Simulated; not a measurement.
Ru4F (slab)

Input

```
crystal:
  lattice:
    - [2.7197977463, 0.0, 0.0]
    - [-1.3598988731, 2.3554139414, 0.0]
    - [0.0, 0.0, 23.3663388859]
  atoms:
    - { symbol: Ru, position: [0.6666666667, 0.3333333333, 0.1711864242] }
    - { symbol: Ru, position: [0.3333333333, 0.6666666667, 0.2631276517] }
    - { symbol: Ru, position: [0.6666666667, 0.3333333333, 0.3547465179] }
    - { symbol: Ru, position: [0.3333333333, 0.6666666667, 0.4436441214] }
    - { symbol: F, position: [0.4444444444, 0.5555555556, 0.5232458087], spin: 1.0 }
basis:
  ecutwfc: 420
kpoints:
  mp_grid: { grid: [12, 12, 1] }
hamiltonian:
  xc: pbe
  pseudopotentials: { kind: paw, paw: { folder: soft_1 } }
scf:
  occupations: { method: gaussian, width: 0.1 }
output:
  forces: true
  eigenvalues: true
  populations: true
  write_density: true
  write_potential: true
  elf: true
  volumetric_format: npy
magnetization:
  spin_polarized: true
efield:
  axis: 3
  dipole_correction: true
  ramp_width: 0.04
```

Command:

```sh
dft run input.yaml --threads 1 --pin off --max-ram 3072MiB --backend cpu --events-out ev --progress --plain --runs-dir out
```

A point of a scan over the structure, not its minimum; not relaxed (largest force 1.4 eV/Å); PAW files of the earlier set (soft_1); the program warned that a starting moment wasn't kept; spin-polarised, but the moments vanished.

Method: DFT PBE, scalar-relativistic, plane waves, PAW.

The density is the valence pseudo-density of a PAW calculation; it isn't the true density close to the nuclei.

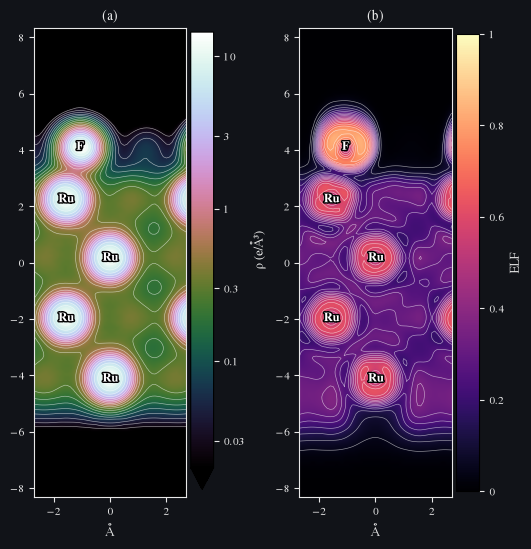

Figure 1. (a) valence charge density (pseudo); (b) ELF on the (110) plane of the calculation cell, a cut from vacuum to vacuum.

Read the bonding off the picture.

- The section cuts through Ru and F sites.
- Ru–F (1.93 Å): ρ at the midpoint is about 0.93 e/Å³; the ELF peaks at about 0.75 in the valence shell of F, 0.5 Å from its nucleus, and drops to about 0.20 between the two atoms; no localised pair shows between them.
- Ru–Ru (2.60 Å): ρ at the midpoint is about 0.48 e/Å³; the ELF is about 0.35 at the midpoint.
- Ru–Ru (2.65 Å): ρ is about 0.43 e/Å³ halfway; the ELF is about 0.35 at the midpoint.
- The density dies away to nearly zero in the vacuum.
- The features right at Ru lie inside the PAW spheres, where the map follows smoothed inner orbitals and isn't to be read closely.

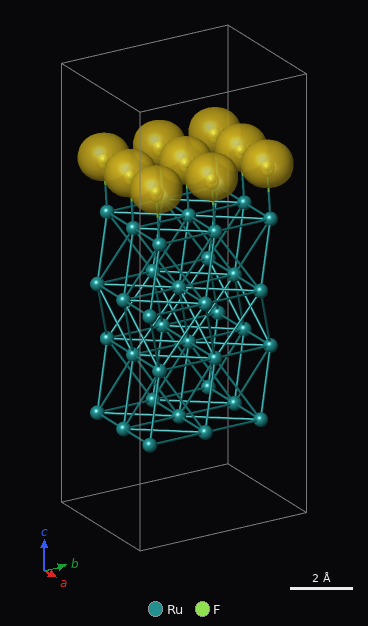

Figure 2. Isosurface of the ELF at 0.65 (yellow), seen slightly off an axis. Core shells and regions of very low density are left out. Sticks mark near contacts.

Where are the electrons localised?

The surface consists of one region wrapped around F (its valence shell), counted in one cell of 5 atoms. Counts are for one cell; the picture repeats the cell along the surface.

Does the calculation make it a metal, or give it a gap?

It is gapless in this calculation (a metal or semimetal).

The PBE single point behind this (5 atoms in its input) needed 97 s of wall time on one thread of Arm Neoverse V2, with a peak memory of 0.61 GiB. The host was shared with other jobs. The program was a development build.
